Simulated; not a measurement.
# CdF2: muon and muonium states

Wanted: stable muon positions in CdF2, their energies and their couplings to electrons and nuclei. The muon is a hydrogen atom in the runs.

Calculated with an electronic-structure code; DFT, PBE, plane-wave PAW, PAW set soft_2, spin-polarised where the cell is neutral, scalar-relativistic.

## 1. Starting point

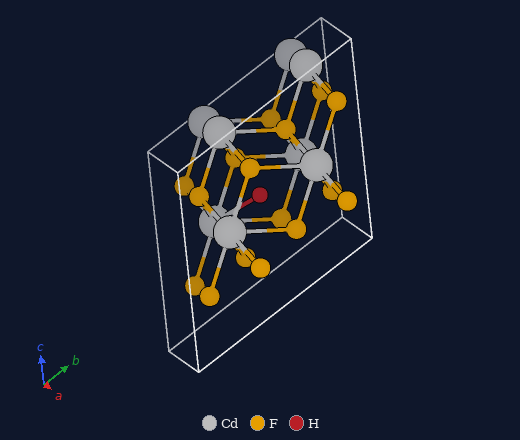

The cell as given, slightly off an axis (cadmium light grey, fluorine orange, hydrogen red).

The cell holds 25 atoms: 8 Cd, 16 F and 1 H. Cell: a = 7.620 Å, b = 7.620 Å, c = 7.620 Å, α = 60.0°, β = 120.0°, γ = 90.0°. It derives from CdF2. Nearest the centre at fractional (0.227, 0.222, 0.009): H25 at 0.00 Å, F19 at 2.14 Å, F12 at 2.17 Å, F13 at 2.20 Å, F17 at 2.23 Å, Cd7 at 2.42 Å, F9 at 2.46 Å, F21 at 2.49 Å. The cell carries charge +1.

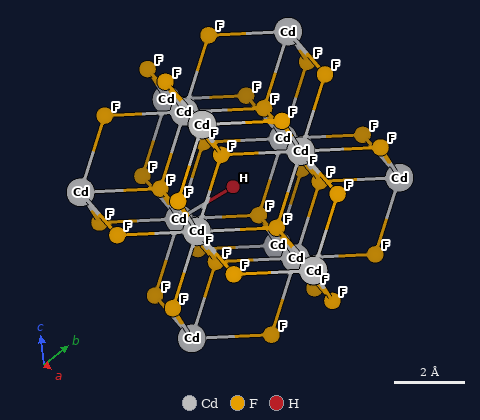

The atoms within 5 Å of the centre.

## 2. Start at (0.227, 0.222, 0.009), cell charge +1

The muon is put into a void, 2.14 Å from the nearest atom. The cell has one electron fewer, as for a bare positive muon.

Input file input.yaml:

```yaml
crystal:
  lattice:
    - [0.0, -5.388, 5.388]
    - [0.0, -5.388, -5.388]
    - [5.388, 0.0, -5.388]
  atoms:
    - { symbol: Cd, position: [0.0, 0.5, 0.5] }
    - { symbol: Cd, position: [0.5, 0.5, 0.5] }
    - { symbol: Cd, position: [0.0, 0.5, 0.0] }
    - { symbol: Cd, position: [0.0, 0.0, 0.5] }
    - { symbol: Cd, position: [0.5, 0.5, 0.0] }
    - { symbol: Cd, position: [0.5, 0.0, 0.5] }
    - { symbol: Cd, position: [0.0, 0.0, 0.0] }
    - { symbol: Cd, position: [0.5, 0.0, 0.0] }
    - { symbol: F, position: [0.375, 0.375, 0.25] }
    - { symbol: F, position: [0.875, 0.375, 0.25] }
    - { symbol: F, position: [0.375, 0.375, 0.75] }
    - { symbol: F, position: [0.375, 0.875, 0.25] }
    - { symbol: F, position: [0.875, 0.375, 0.75] }
    - { symbol: F, position: [0.875, 0.875, 0.25] }
    - { symbol: F, position: [0.375, 0.875, 0.75] }
    - { symbol: F, position: [0.875, 0.875, 0.75] }
    - { symbol: F, position: [0.125, 0.125, 0.75] }
    - { symbol: F, position: [0.625, 0.125, 0.75] }
    - { symbol: F, position: [0.125, 0.125, 0.25] }
    - { symbol: F, position: [0.125, 0.625, 0.75] }
    - { symbol: F, position: [0.625, 0.125, 0.25] }
    - { symbol: F, position: [0.625, 0.625, 0.75] }
    - { symbol: F, position: [0.125, 0.625, 0.25] }
    - { symbol: F, position: [0.625, 0.625, 0.25] }
    - { symbol: H, position: [0.22727, 0.2217, 0.00928] }
total_charge: 1
kpoints:
  mp_grid: { grid: [2, 2, 2] }
scf:
  lower_state_search: "off"
  occupations: { method: fermi_dirac, width: 0.02 }
hamiltonian:
  xc: pbe
output:
  efg: { contact_densities: true }
  forces: true
# [... lines on directions and stored grids left out ...]
relax:
  f_tol: 0.03
  max_steps: 35
```

The run is started by

```
$ dft run input.yaml --threads 2 --pin off --max-ram 5120MiB --backend cpu --events-out ev --progress --plain --runs-dir out
```

Numbers of over 12 decimals in the logs are rounded to 6 here.

What it wrote:

```text
Cd: output.efg is read without spin–orbit coupling, which moves field gradients at and beside such atoms by some per cent and up to a factor of two; PAW files take it under magnetization.noncollinear and magnetization.spin_orbit
Engine: dft, aarch64-unknown-linux-gnu
Pseudopotentials: kind: paw
Pseudopotential: Cd, paw, valence charge 20, recommended cutoff 420 eV (normal), Cd.paw
Pseudopotential: F, paw, valence charge 7, recommended cutoff 420 eV (normal), F.paw
Pseudopotential: H, paw, valence charge 1, recommended cutoff 420 eV (normal), H.paw
Functional definition: PBE
  parameter kappa = 0.804
  parameter beta = 0.066725
  exchange = pbe_x(kappa = kappa, mu = beta*pi^2/3)
  correlation = pbe_c(beta = beta)
Crystal: 25 atoms, lattice volume = 312.833 Å³
Basis set: ecut = 420 eV, 6183 PW (Γ), exchange–correlation on 108×108×108 points (8 copies of the dense FFT grid, shifted against one another)
Bands: 164, of which v1, the nominal top of the filled ones, is band 136 counted from 1 (135 counted from 0)
Symmetry: 1 space group operations
Space group: P1 (ITA 1), of the structure as read, at distance tolerance 6.8e-5 Å
k-points: 8
Non-local potential: Cd, projectors of the file, l = 0: 3, l = 1: 2, l = 2: 2, l = 3: 1
Non-local potential: F, projectors of the file, l = 0: 2, l = 1: 2, l = 2: 1
Non-local potential: H, projectors of the file, l = 0: 2, l = 1: 1
PAW form: soft (Blöchl's): semilocal exchange-correlation on the pseudo side does not see the compensation charge
PAW one-centre angular grid: Cd, 590 points (default); XC on 64 Gauss nodes
PAW one-centre angular grid: F, 110 points (default); XC on 64 Gauss nodes
PAW one-centre angular grid: H, 110 points (default); XC on 64 Gauss nodes
Initial density: superposition of atomic densities (neutral atoms scaled as one to the charged cell's electrons: chi_scale 0, normalization atom), corrected by the library's trained network
Initial wavefunctions: pseudopotential atomic-orbital guess
Functional: x = pbe(κ = 0.804, μ = 0.219515), c = pbe(β = 0.066725)
SCF iter   1: F=—  HF=-78999.451788 eV  |F-HF|=—  |Δ(HF+E_count)|=         —  Δρ=3.05e-2  dr2=4.60e0  ethr=1.77e-3  ⟨swp⟩=5.0  Hψ=4230  notcnv=0  defer=64
preconditioner: auto → Resta (q_TF=auto, 2.665 Å⁻¹)  ε∞=4.6  [insulator: Δε(μ)=2.314 eV  Ē_g=16.051 eV  σ=0.020 eV  W_gap=1.00  n_scr=112 (ndim 8)  ℏωp=30.3 eV  f_vac=0.110  D(μ)=0.00/eV (n_scr^D=0)  ε∞_Penn≈4.6]
SCF iter   2: F=—  HF=-78998.177967 eV  |F-HF|=—  |Δ(HF+E_count)|=    1.27e0  Δρ=1.27e-2  dr2=1.05e0  ethr=1.69e-3  ⟨swp⟩=2.0  Hψ=1584  notcnv=0  defer=152
SCF iter   3: F=—  HF=-78997.872047 eV  |F-HF|=—  |Δ(HF+E_count)|=   3.06e-1  Δρ=4.65e-3  dr2=3.98e-2  ethr=3.85e-4  ⟨swp⟩=3.0  Hψ=1986  notcnv=0  defer=152
[...]
Fermi energy:    8.079230 eV
[...]
--- Forces (eV/Å), atoms counted from 1 ---
  atom   1  Cd    -0.00124485    -0.00153415     0.00037179
  atom   2  Cd     0.00029702     0.00092325     0.00096920
  atom   3  Cd    -0.00130851    -0.00175104    -0.00136573
  atom   4  Cd     0.00125488     0.00132347    -0.00118394
  atom   5  Cd    -0.00148211    -0.00061351    -0.00000055
  atom   6  Cd     0.00259490    -0.00639313     0.00009235
  atom   7  Cd    -0.00684505     0.00063903     0.00007855
  atom   8  Cd    -0.00121484    -0.00152972     0.00123021
[...]
atom  22  F     -0.00095681    -0.00140207    -0.00071410
  atom  23  F     -0.00189752    -0.00064400    -0.00138768
  atom  24  F      0.00074567     0.00075838    -0.00102335
  atom  25  H      0.01035583     0.01046450     0.00016479
  max |Σ_I F_I| component: 4.43e-4 eV/Å
--- PAW observables at the nuclei: V_zz in 10²¹ V/m², potentials from the cell's mean, atoms counted from 1 ---
[...]
atom  24  F  V_zz =    -1.583238   η = 0.6957   by run symmetry: allowed
            electrostatic potential = -740.602405 V   contact ρ = 3128.227786 e/Å³
  atom  25  H  V_zz =    +0.816019   η = 0.8227   by run symmetry: allowed
            electrostatic potential = -38.789120 V   contact ρ = 2.223414 e/Å³
--- Band table (eV; the first three rows and the last of 8) ---
  k-point 0: bands = [... 132 lower, 6.4545, 6.4593, 6.4860, 6.5555, 9.5653, 13.5252, 13.6342, 13.6952, ... 24 higher]
  k-point 1: bands = [... 132 lower, 6.2935, 6.3329, 6.5471, 6.5564, 11.7357, 11.7583, 13.1302, 13.1320, ... 24 higher]
  k-point 2: bands = [... 132 lower, 6.3024, 6.3466, 6.3731, 6.4420, 11.3945, 11.4420, 13.6963, 13.8402, ... 24 higher]
  k-point 7: bands = [... 132 lower, 6.3012, 6.3055, 6.4193, 6.5703, 11.6887, 11.8552, 13.0870, 13.2030, ... 24 higher]
--- Relaxed structure (12 steps of the walk, 12 accepted, 0 SCFs on fresh bases) ---
  F+E_penalty+E_count = -79001.45662407 eV   max|allowed force component| = 1.045e-2 eV/Å
  atoms:
    - { symbol: Cd, position: [-0.00279711, 0.508496, 0.488712] }
    - { symbol: Cd, position: [0.494989, 0.511762, 0.491617] }
    - { symbol: Cd, position: [0.00336704, 0.505680, -0.010739] }
    - { symbol: Cd, position: [0.00336187, 0.0033684, 0.491620] }
    - { symbol: Cd, position: [0.501149, 0.508532, -0.00738573] }
    - { symbol: Cd, position: [0.533357, 0.00823984, 0.524886] }
    - { symbol: Cd, position: [-0.034829, 0.00813926, -0.043200] }
    - { symbol: Cd, position: [0.494890, 0.014074, -0.010662] }
    - { symbol: F, position: [0.376048, 0.377428, 0.246990] }
    - { symbol: F, position: [0.882526, 0.375553, 0.240336] }
    - { symbol: F, position: [0.371522, 0.386111, 0.740689] }
    - { symbol: F, position: [0.353793, 0.905168, 0.239467] }
    - { symbol: F, position: [0.873878, 0.377406, 0.744828] }
    - { symbol: F, position: [0.874662, 0.888252, 0.234849] }
    - { symbol: F, position: [0.375221, 0.888305, 0.735341] }
    - { symbol: F, position: [0.884569, 0.873037, 0.740686] }
[...]
- { symbol: F, position: [0.624796, 0.128573, 0.246959] }
    - { symbol: F, position: [0.624255, 0.639382, 0.735506] }
    - { symbol: F, position: [0.123510, 0.639375, 0.234728] }
    - { symbol: F, position: [0.614969, 0.643158, 0.240173] }
    - { symbol: H, position: [0.248005, 0.012306, 0.238001] }
[key lines of the parts left out:]
SCF converged after 3 iterations
Free energy (F): -79001.456624 eV
```

It took 2.5 min on 2 threads of Arm Neoverse V2, shared host; peak memory 0.98 GiB; 5 min of CPU time.

Step by step:

```
step  energy less that of the first step (eV)  largest force component (eV/Å)
   1                                   0.0000                          1.0998
   2                                  -0.5854                          1.0730
   3                                  -0.9795                          1.1102
   4                                  -1.4478                          1.5865
   5                                  -2.1581                          2.4028
   6                                  -2.8320                          0.9924
   7                                  -3.1600                          0.8563
   8                                  -3.3481                          0.4939
   9                                  -3.4925                          0.3068
  10                                  -3.5711                          0.1247
  11                                  -3.5877                          0.0105
  12                                  -3.5877                          0.0104
```

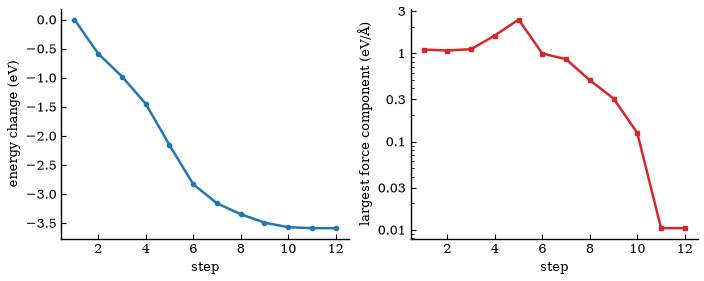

Energy and largest force along the relaxation.

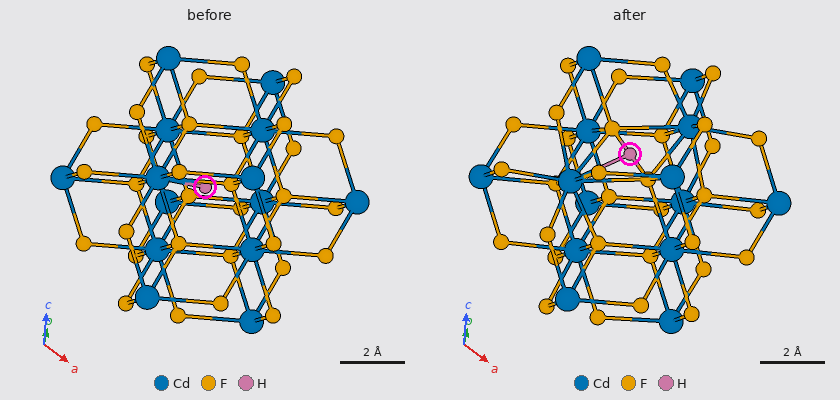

Before and after: the atoms that start within 5 Å of the centre. H25, which moves most, is ringed if it is among them.

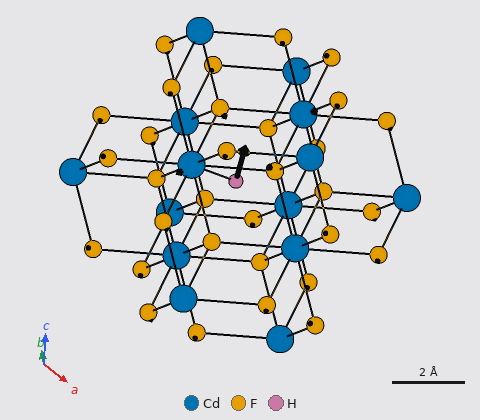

Displacements in the relaxation near the centre, scaled; the longest in the cell stands for 1.60 Å.

The atoms that moved most (Å):

```
atom      dx      dy      dz  length
 H25   1.232   1.016   0.008   1.598
 Cd7  -0.233   0.144   0.001   0.274
 Cd6   0.134  -0.224   0.001   0.261
 F12  -0.057  -0.048  -0.220   0.232
 F19  -0.058  -0.048   0.199   0.213
 F16  -0.050  -0.041   0.112   0.130
 F18  -0.050  -0.040  -0.111   0.128
 F24  -0.053  -0.044  -0.099   0.120
```

Final coordinates:

```cif
data_structure
_symmetry_space_group_name_H-M 'P 1'
_symmetry_Int_Tables_number 1
_cell_length_a 7.6198
_cell_length_b 7.6198
_cell_length_c 7.6198
_cell_angle_alpha 60.000
_cell_angle_beta 120.000
_cell_angle_gamma 90.000
_cell_volume 312.83
loop_
_atom_site_label
_atom_site_type_symbol
_atom_site_fract_x
_atom_site_fract_y
_atom_site_fract_z
_atom_site_occupancy
Cd1 Cd 0.99720 0.50850 0.48871 1
Cd2 Cd 0.49499 0.51176 0.49162 1
Cd3 Cd 0.00337 0.50568 0.98926 1
Cd4 Cd 0.00336 0.00337 0.49162 1
Cd5 Cd 0.50115 0.50853 0.99261 1
Cd6 Cd 0.53336 0.00824 0.52489 1
Cd7 Cd 0.96517 0.00814 0.95680 1
Cd8 Cd 0.49489 0.01407 0.98934 1
F9 F 0.37605 0.37743 0.24699 1
F10 F 0.88253 0.37555 0.24034 1
F11 F 0.37152 0.38611 0.74069 1
F12 F 0.35379 0.90517 0.23947 1
F13 F 0.87388 0.37741 0.74483 1
F14 F 0.87466 0.88825 0.23485 1
F15 F 0.37522 0.88830 0.73534 1
F16 F 0.88457 0.87304 0.74069 1
F17 F 0.12280 0.12851 0.74506 1
F18 F 0.61384 0.14365 0.74081 1
F19 F 0.14257 0.11642 0.23926 1
F20 F 0.12682 0.63076 0.74076 1
F21 F 0.62480 0.12857 0.24696 1
F22 F 0.62425 0.63938 0.73551 1
F23 F 0.12351 0.63938 0.23473 1
F24 F 0.61497 0.64316 0.24017 1
H25 H 0.24800 0.01231 0.23800 1
```

Nearest to the muon at the end: F 1.14 Å, F 1.14 Å, Cd 2.16 Å, Cd 2.16 Å, F 2.97 Å, F 2.97 Å. The second moment of the nuclear dipoles gives a zero-field width Δ of 1.549 μs⁻¹; so close to fluorine the signal oscillates rather than decays.

With ¹⁹F at 1.14 Å and ¹⁹F at 1.14 Å as the nearest spin-1/2 nuclei, the zero-field signal is simulated from their dipoles alone.

Zero field, powder, muon with the nuclei of the cluster table alone, static positions. Table of muon polarisation, P(t) by time:

```
time (μs)  muon polarisation, P(t)
        0                    1.000
        2                    0.677
        4                    0.247
        6                    0.136
        8                    0.229
       10                    0.647
       12                    0.996
       14                    0.704
```

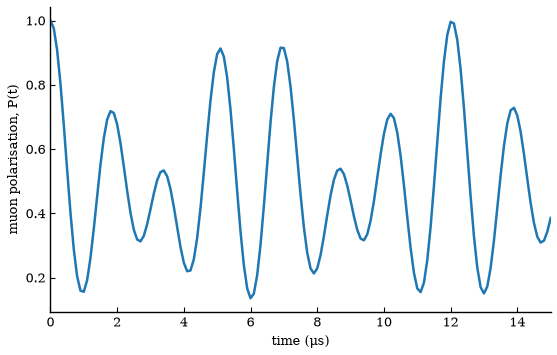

Muon polarisation, P(t) against time.

The relaxation ends 144 meV an atom lower, with a largest force component of 0.010 eV/Å.

## 3. Start at (0.227, 0.222, 0.009), neutral cell

The muon is put into a void, 2.14 Å from the nearest atom. The cell keeps the electron, as for muonium.

Changes to input.yaml since step 2:

```diff
@@ -30,4 +30,5 @@
     - { symbol: F, position: [0.625, 0.625, 0.25] }
-    - { symbol: H, position: [0.22727, 0.2217, 0.00928] }
-total_charge: 1
+    - { symbol: H, position: [0.22727, 0.2217, 0.00928], spin: 0.8 }
+magnetization:
+  spin_polarized: true
 kpoints:
```

What it wrote:

```text
[...]
Crystal: 25 atoms, lattice volume = 312.833 Å³
Basis set: ecut = 420 eV, 6183 PW (Γ), exchange–correlation on 108×108×108 points (8 copies of the dense FFT grid, shifted against one another)
Bands: 165, of which v1, the nominal top of the filled ones, is band 137 counted from 1 (136 counted from 0)
Symmetry: 1 space group operations
[...]
k-points: 8
[...]
Starting moments: Σ|m| = 0.8 μB on 1 of 25 sites
[...]
SCF iter   1: F=—  HF=-79034.463594 eV  |F-HF|=—  |Δ(HF+E_count)|=         —  Δρ=1.11e-1 (↑1.10e-1 ↓1.11e-1)  dr2=1.33e2  dr2_m=1.59e-2  M=0.750 μB ∫|m|=0.849 μB  β_m=0.30  ethr=3.10e-3  ⟨swp⟩=5.1  Hψ=8744  notcnv=0  defer=166
[...]
spin=Collinear: Resta preconditioning applied to the charge; magnetization (m = ρ↑ − ρ↓) channel mixes plain (no charge-response kernel on spin).
[...]
- { symbol: Cd, position: [0.499392, 0.499170, 0.000370678] }
    - { symbol: Cd, position: [0.499407, -0.00143526, 0.500990] }
    - { symbol: Cd, position: [-0.00121173, -0.00143128, 0.000365719] }
    - { symbol: Cd, position: [0.499403, -0.00143474, 0.00036943] }
    - { symbol: F, position: [0.375394, 0.375168, 0.252953] }
    - { symbol: F, position: [0.873665, 0.375178, 0.249492] }
    - { symbol: F, position: [0.375375, 0.375148, 0.747807] }
    - { symbol: F, position: [0.375400, 0.869992, 0.252953] }
    - { symbol: F, position: [0.870203, 0.375178, 0.747761] }
    - { symbol: F, position: [0.873682, 0.873455, 0.249517] }
    - { symbol: F, position: [0.375385, 0.873444, 0.751219] }
    - { symbol: F, position: [0.873666, 0.873439, 0.751236] }
[...]
- { symbol: F, position: [0.627960, 0.122587, 0.252951] }
    - { symbol: F, position: [0.624518, 0.624305, 0.751226] }
    - { symbol: F, position: [0.122813, 0.624310, 0.249516] }
    - { symbol: F, position: [0.624535, 0.624322, 0.249484] }
    - { symbol: H, position: [0.248982, 0.248717, 0.000443456] }
[key lines of the parts left out:]
SCF converged after 6 iterations
Magnetization: 1.0000 μB (137.0000 up, 136.0000 down)
Free energy (F): -78990.368540 eV
Fermi energy:    8.575456 eV
```

Run time: 1.7 min. Hardware: 2 threads; peak memory 1.3 GiB.

Step by step:

```
step  energy less that of the first step (eV)  largest force component (eV/Å)
   1                                   0.0000                          0.2650
   2                                  -0.0523                          0.0937
   3                                  -0.0573                          0.0333
   4                                  -0.0576                          0.0012
```

The atoms that moved most (Å):

```
atom      dx      dy      dz  length
 H25  -0.048  -0.263   0.019   0.268
 F19   0.016   0.025  -0.015   0.033
 F12   0.016   0.025   0.013   0.032
 F13  -0.012   0.025  -0.015   0.031
 F17  -0.012   0.025   0.013   0.031
  F9   0.016  -0.003  -0.015   0.022
 F21   0.016  -0.003   0.013   0.021
 F20  -0.012  -0.003  -0.015   0.019
```

The relaxed structure:

```xyz
25
Lattice="0.0000 -5.3880 5.3880 0.0000 -5.3880 -5.3880 5.3880 0.0000 -5.3880" Properties=species:S:1:pos:R:3 pbc="T T T"
Cd    2.6927   -2.6830   -5.3888
Cd    2.6960   -5.3770   -2.6948
Cd    0.0020   -2.6831   -2.6981
Cd    2.6960    0.0110   -2.6948
Cd    0.0020   -5.3803   -0.0008
Cd    2.6993   -2.6831   -0.0008
Cd    0.0020    0.0142   -0.0008
Cd    0.0020   -2.6831    2.6965
F     1.3629   -4.0440   -1.3617
F     1.3443   -6.7288    1.3416
F     4.0292   -4.0438   -4.0280
F     1.3629   -6.7102   -4.0278
F     4.0289   -6.7101   -1.3617
F     1.3444   -9.4136   -1.3432
F     4.0476   -6.7287   -6.7311
F     4.0477   -9.4134   -4.0464
F     4.0290   -1.3221   -4.0278
F     4.0477   -4.0254   -1.3432
F     1.3629   -1.3222   -1.3617
F     4.0292   -4.0439   -6.7497
F     1.3629   -4.0439    1.3600
F     4.0476   -6.7287   -4.0465
F     1.3444   -4.0255   -4.0465
F     1.3442   -6.7288   -1.3431
H     0.0024   -2.6816   -0.0010
```

Nearest to the muon at the end: F 2.36 Å, F 2.36 Å, F 2.36 Å, F 2.36 Å, F 2.36 Å, F 2.36 Å. The cell keeps 1.00 μB; muon coupling A_iso 4363 MHz.

(Part 1 of 2 ends here.)

[Logs are printed without paths, hosts, clocks, repeated set-up lines and the standing remarks that a program may print on its own settings, such as how far it seeks lower states.]

[Hosts, paths, dates, database ids (printed as entryN), source tags and the programs' standing remarks are cut or masked in the printed files.]
